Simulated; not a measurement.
**CH6SSi: nudged elastic band**

- system: CH6SSi
- method: RKS PBE0-D4/def2-SVP

Figures and captions count atoms from 1; the log counts them from 0 in places.

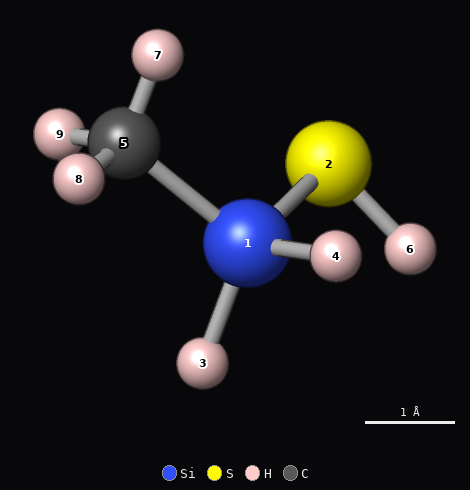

Fig. 1: The structure as given in the input (ball-and-stick view, seen at a tilt; atoms are numbered from 1 in the order of the input).

**Input file**
```yaml
crystal:
  periodic: [false, false, false]
  atoms:
    - {symbol: Si, position_ang: [-0.315300, -0.519137, 0.116422]}
    - {symbol: S, position_ang: [1.679844, -1.235794, 0.435849]}
    - {symbol: H, position_ang: [-0.972334, -1.298653, -0.966751]}
    - {symbol: H, position_ang: [-1.124276, -0.686177, 1.353484]}
    - {symbol: C, position_ang: [-0.163599, 1.278814, -0.348322]}
    - {symbol: H, position_ang: [1.304295, -2.488698, 0.742774]}
    - {symbol: H, position_ang: [0.316462, 1.847023, 0.451220]}
    - {symbol: H, position_ang: [-1.153101, 1.707025, -0.525906]}
    - {symbol: H, position_ang: [0.428009, 1.395596, -1.258771]}
basis:
  gaussian: {orbitals: def2-SVP}
hamiltonian: {xc: pbe0, dispersion: d4}
neb:
  images: 5
  climbing: true
  max_iterations: 40
  initial_path: idpp
  final_atoms:
    - {symbol: Si, position_ang: [-1.107902, -0.317769, 0.026176]}
    - {symbol: S, position_ang: [1.064557, -1.436422, 0.153734]}
    - {symbol: H, position_ang: [1.134625, -2.096585, -1.017616]}
    - {symbol: H, position_ang: [-0.904549, -0.297637, 1.546520]}
    - {symbol: C, position_ang: [-0.293775, 1.389564, -0.321695]}
    - {symbol: H, position_ang: [0.639367, -2.529404, 0.809065]}
    - {symbol: H, position_ang: [0.587012, 1.638151, 0.274240]}
    - {symbol: H, position_ang: [-1.063803, 2.135990, -0.088930]}
    - {symbol: H, position_ang: [-0.055531, 1.514111, -1.381497]}
```

Machine: 2 CPU threads, shared host.

Launch command:
```bash
dft run in.yaml --threads 2 --pin off --events-out ev --progress --plain --max-ram 4352MiB
```

**The program's output**
```
Functional definition: PBE0
  name "PBE0"
  cite "Adamo & Barone, J. Chem. Phys. 110, 6158 (1999) doi:10.1063/1.478522"
  cite "Perdew, Burke & Ernzerhof, Phys. Rev. Lett. 77, 3865 (1996) doi:10.1103/PhysRevLett.77.3865"
  parent pbe
  parameter a = 0.25
  parameter kappa = 0.804
  parameter beta = 0.06672455060314922
  exchange = (1 - a)*pbe_x(kappa = kappa, mu = beta*pi^2/3) + a*exact_x
  correlation = pbe_c(beta = beta)
838 factors; integrals over basis functions are off by at most 3.7e-4 eV
mean field evaluation 1: about -19829.8052 eV, gradient 3.9e1 eV
mean field evaluation 2: about -19828.7398 eV, gradient 4.2e1 eV
mean field evaluation 4: about -19833.5837 eV, gradient 7.3e-1 eV
mean field evaluation 8: about -19833.5917 eV, gradient 8.7e-3 eV
mean field -19833.59165296 eV, -728.8710495551 hartree, gradient 5.3e-6 eV, S^2 0.000000; 0 other end points of the search recorded, 0 dependent functions left out
the calculation of the forces begins
reference -19833.59167828 eV, -728.8710504854 hartree; 21, 21 occupied and 59, 59 virtual orbitals, 838 factors
840 factors; integrals over basis functions are off by at most 8.2e-4 eV
mean field evaluation 16: about -19823.7156 eV, gradient 5.1e1 eV
mean field -19831.15578315 eV, -728.7815329908 hartree, gradient 3.2e-5 eV, S^2 0.000000; 0 other end points of the search recorded, 0 dependent functions left out
[... from here on the field's lines of each further geometry are left out, up to the last ...]
WARN: NEB end point (image 0): max|allowed force component| = 2.604e-1 eV/Å (the criterion of neb.relax_end_points is 1.000e-2). That is over neb.f_tol: it is no minimum, so the barrier can be far off. Relax it first
WARN: NEB end point (image 6): max|allowed force component| = 3.077e-1 eV/Å (the criterion of neb.relax_end_points is 1.000e-2). That is over neb.f_tol: it is no minimum, so the barrier can be far off. Relax it first
NEB iter   1: max|band force component| = 3.563e0 eV/Å  barrier→ = 4.2525 eV  barrier← = 1.8284 eV  Δτ_max = 0.2000 Å  (178 SCF iters)
NEB iter   2: max|band force component| = 2.336e0 eV/Å  barrier→ = 3.4854 eV  barrier← = 1.0612 eV  Δτ_max = 0.2000 Å  (141 SCF iters)
NEB iter   3: max|band force component| = 4.624e0 eV/Å  barrier→ = 2.9541 eV  barrier← = 0.5300 eV  Δτ_max = 0.1035 Å  (134 SCF iters)
NEB iter   4: max|band force component| = 1.048e0 eV/Å  barrier→ = 2.8360 eV  barrier← = 0.4119 eV  Δτ_max = 0.1300 Å  (129 SCF iters)
NEB iter   5: max|band force component| = 2.521e-1 eV/Å  barrier→ = 2.7750 eV  barrier← = 0.3509 eV  CI = image 4  Δτ_max = 0.1455 Å  (133 SCF iters)
NEB iter   6: max|band force component| = 2.882e-1 eV/Å  barrier→ = 2.7655 eV  barrier← = 0.3414 eV  CI = image 4  Δτ_max = 0.0730 Å  (125 SCF iters)
NEB iter   7: max|band force component| = 1.826e-1 eV/Å  barrier→ = 2.7569 eV  barrier← = 0.3327 eV  CI = image 4  Δτ_max = 0.0724 Å  (125 SCF iters)
NEB iter   8: max|band force component| = 1.806e-1 eV/Å  barrier→ = 2.7506 eV  barrier← = 0.3264 eV  CI = image 4  Δτ_max = 0.0740 Å  (125 SCF iters)
NEB iter   9: max|band force component| = 3.712e-1 eV/Å  barrier→ = 2.7507 eV  barrier← = 0.3266 eV  CI = image 4  Δτ_max = 0.0366 Å  (128 SCF iters)
NEB iter  10: max|band force component| = 5.662e-2 eV/Å  barrier→ = 2.7496 eV  barrier← = 0.3255 eV  CI = image 4  Δτ_max = 0.0351 Å  (124 SCF iters)
NEB iter  11: max|band force component| = 9.403e-2 eV/Å  barrier→ = 2.7490 eV  barrier← = 0.3249 eV  CI = image 4  Δτ_max = 0.0126 Å  (127 SCF iters)
the calculation of the forces begins
reference -19830.82031006 eV, -728.7692045819 hartree; 21, 21 occupied and 59, 59 virtual orbitals, 840 factors
these checks for a lower state are left out or cut short: stability, starts, cluster_reference, orbital_swaps, neighbouring_geometries, increment
840 factors; integrals over basis functions are off by at most 6.7e-4 eV
mean field -19830.92779469 eV, -728.7731545691 hartree, gradient 1.0e-6 eV, S^2 0.000000; 0 other end points of the search recorded, 0 dependent functions left out
the calculation of the forces begins
reference -19830.92781991 eV, -728.7731554959 hartree; 21, 21 occupied and 59, 59 virtual orbitals, 840 factors
NEB iter  12: max|band force component| = 4.243e-2 eV/Å  barrier→ = 2.7489 eV  barrier← = 0.3248 eV  CI = image 4  CI's point: of a kind that is not told: the force calls were inconclusive, a negative curvature could not be distinguished from the path's own, the only one lies far off the path, or fixed occupations may fill a level only in part  Δτ_max = 0.0000 Å  (900 SCF iters)
```

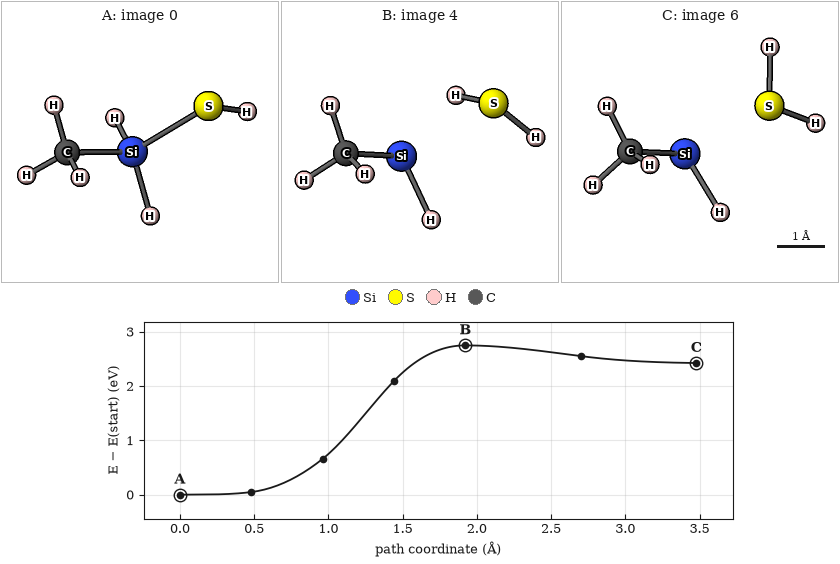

Fig. 2: Images of the last band (counted from 0; ball-and-stick, seen at a tilt) above the energy along the path; the line is a cubic interpolation that uses the forces. The highest image is number 4, 2.749 eV above the start and 0.325 eV above the end (the climbing image); the end lies 2.424 eV above the start. The path is 3.48 Å long. The band converged in 12 iterations. The end points carry forces over 0.1 eV/Å, so they aren't fully relaxed minima and the barriers are approximate.

```
Total energy: -19830.98819561 eV, -728.7753742619 hartree
Atom 0 at    -0.891033    -0.394676    -0.157084 Å, force    -0.004498    -0.005560    -0.006264 eV/Å
Atom 1 at     1.445823    -1.533985     0.002864 Å, force    -0.008011     0.001109    -0.002720 eV/Å
Atom 2 at     0.176097    -1.617137    -0.838124 Å, force     0.004118     0.001925     0.003595 eV/Å
Atom 3 at    -1.143001    -0.585729     1.325789 Å, force     0.000027    -0.000902     0.000202 eV/Å
Atom 4 at    -0.218697     1.377402    -0.265785 Å, force    -0.007435     0.013159     0.025484 eV/Å
Atom 5 at     0.970102    -2.504402     0.813247 Å, force     0.002925    -0.001248     0.000286 eV/Å
Atom 6 at     0.471718     1.628447     0.553234 Å, force     0.004627     0.001303    -0.014281 eV/Å
Atom 7 at    -1.083784     2.061565    -0.202400 Å, force     0.002435    -0.007157    -0.006070 eV/Å
Atom 8 at     0.272775     1.568514    -1.231740 Å, force     0.005812    -0.002628    -0.000232 eV/Å
Dipole moment:     0.037089    -0.017358     0.114001 e Å
```

**The last band as extended XYZ (Å, eV, eV/Å)**
```
9
Properties=species:S:1:pos:R:3:forces:R:3 image=0 energy=-19833.73710
Si   -0.3153   -0.5191    0.1164    0.0046  -0.0181   0.0045
S     1.6798   -1.2358    0.4358    0.2261   0.1265  -0.0181
H    -0.9723   -1.2987   -0.9668   -0.0877  -0.0663  -0.1111
H    -1.1243   -0.6862    1.3535   -0.1017  -0.0059   0.1177
C    -0.1636    1.2788   -0.3483   -0.0294  -0.1376   0.0350
H     1.3043   -2.4887    0.7428   -0.0403  -0.1943   0.0486
H     0.3165    1.8470    0.4512    0.1294   0.1490   0.2141
H    -1.1531    1.7070   -0.5259   -0.2604   0.1182  -0.0483
H     0.4280    1.3956   -1.2588    0.1594   0.0286  -0.2425
9
Properties=species:S:1:pos:R:3:forces:R:3 image=1 energy=-19833.68847
Si   -0.3108   -0.5229    0.0525    0.0827  -0.0268   0.0166
S     1.6598   -1.2909    0.4620    0.0519   0.0631   0.1591
H    -0.8099   -1.3847   -1.0582   -0.3112   0.1671  -0.0621
H    -1.1881   -0.6833    1.2551   -0.0157  -0.0620  -0.0514
C    -0.1595    1.3048   -0.3407    0.0410  -0.0272   0.0122
H     1.1551   -2.4938    0.8171    0.1068  -0.0289  -0.0179
H     0.5007    1.7455    0.4226    0.0148   0.0714  -0.0166
H    -1.1270    1.8289   -0.2803   -0.0046  -0.1230  -0.0322
H     0.2797    1.4963   -1.3302    0.0342  -0.0338  -0.0076
9
Properties=species:S:1:pos:R:3:forces:R:3 image=2 energy=-19833.07729
Si   -0.3998   -0.4929    0.0152    1.0906  -0.2156   0.3309
S     1.5878   -1.3784    0.3104    0.3825   0.4037   0.7839
H    -0.4825   -1.5353   -1.0290   -1.5739   0.3045  -0.5251
H    -1.2072   -0.6273    1.2724   -0.1566  -0.2006  -0.2773
C    -0.1922    1.3439   -0.3269    0.0730  -0.1195  -0.0394
H     0.9980   -2.4879    0.8180    0.1392   0.0138  -0.1193
H     0.4977    1.6572    0.4759    0.0261   0.1110  -0.0743
H    -1.0915    1.9770   -0.2433   -0.0527  -0.3063  -0.0355
H     0.2897    1.5436   -1.2928    0.0717   0.0091  -0.0439
9
Properties=species:S:1:pos:R:3:forces:R:3 image=3 energy=-19831.64186
Si   -0.6221   -0.4478   -0.0711    1.6217  -0.3546   0.4882
S     1.5092   -1.4607    0.1571    0.4525   0.5069   0.8264
H    -0.1371   -1.5858   -0.9460   -1.7909   0.2455  -0.7432
H    -1.1988   -0.6056    1.2992   -0.3062  -0.2515  -0.1893
C    -0.2079    1.3712   -0.3014   -0.0230  -0.0313  -0.1198
H     0.9583   -2.5003    0.8264    0.0483   0.0216  -0.0727
H     0.4806    1.6276    0.5226   -0.0121  -0.0133  -0.0858
H    -1.0790    2.0419   -0.2296   -0.0635  -0.1549  -0.0436
H     0.2968    1.5596   -1.2572    0.0731   0.0316  -0.0603
9
Properties=species:S:1:pos:R:3:forces:R:3 image=4 energy=-19830.98817
Si   -0.8910   -0.3947   -0.1571   -0.0045  -0.0056  -0.0063
S     1.4458   -1.5340    0.0029   -0.0080   0.0011  -0.0027
H     0.1761   -1.6171   -0.8381    0.0041   0.0019   0.0036
H    -1.1430   -0.5857    1.3258    0.0000  -0.0009   0.0002
C    -0.2187    1.3774   -0.2658   -0.0074   0.0132   0.0255
H     0.9701   -2.5044    0.8132    0.0029  -0.0012   0.0003
H     0.4717    1.6284    0.5532    0.0046   0.0013  -0.0143
H    -1.0838    2.0616   -0.2024    0.0024  -0.0072  -0.0061
H     0.2728    1.5685   -1.2317    0.0058  -0.0026  -0.0002
9
Properties=species:S:1:pos:R:3:forces:R:3 image=5 energy=-19831.18554
Si   -1.0673   -0.3312   -0.1100   -0.1002   0.0115   0.0308
S     1.2735   -1.4657   -0.0261   -0.1464   0.0036  -0.0545
H     0.6897   -2.0136   -1.1121    0.2973  -0.2167  -0.1044
H    -1.1195   -0.4652    1.4173    0.0152   0.0938   0.0636
C    -0.2630    1.4102   -0.2051   -0.0500   0.0545   0.0342
H     0.9366   -2.5123    0.7603   -0.0320   0.0018  -0.0094
H     0.4373    1.6635    0.6042    0.0139   0.0301   0.0077
H    -1.1095    2.1203   -0.1506    0.0156   0.0425   0.0252
H     0.2223    1.5939   -1.1778   -0.0134  -0.0211   0.0068
9
Properties=species:S:1:pos:R:3:forces:R:3 image=6 energy=-19831.31299
Si   -1.1045   -0.3271   -0.0463   -0.3077  -0.0022  -0.0889
S     1.0748   -1.4365    0.0360    0.2525   0.1419   0.1090
H     1.1916   -1.9667   -1.1962    0.0353  -0.0737  -0.2047
H    -0.9526   -0.4686    1.4736   -0.0018  -0.0016   0.1061
C    -0.2984    1.4138   -0.1812   -0.0475  -0.2015   0.0100
H     0.6402   -2.5967    0.5555   -0.0559  -0.1947   0.0953
H     0.5591    1.6037    0.4680    0.2465   0.0722   0.1850
H    -1.0841    2.1251    0.1033   -0.1917   0.1760   0.0672
H    -0.0261    1.6531   -1.2127    0.0702   0.0835  -0.2790
```

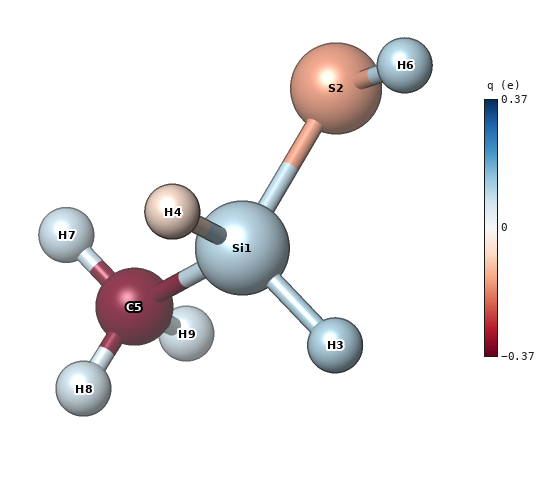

Fig. 3: Mulliken charges, as the colour of each atom (ball-and-stick view, seen at a tilt; atoms are numbered from 1 in the order of the input). By element: Si +0.10, S −0.16, H −0.06 to +0.11 and C −0.35 e.

**Results in brief**

```csv
quantity,value
outcome,converged
"barrier, forward",2.749 eV
"barrier, backward",0.325 eV
dipole moment (one image of the band),0.58 D
wall time,1.9 min (CPU time 3.5 min)
peak memory,0.38 GiB
```
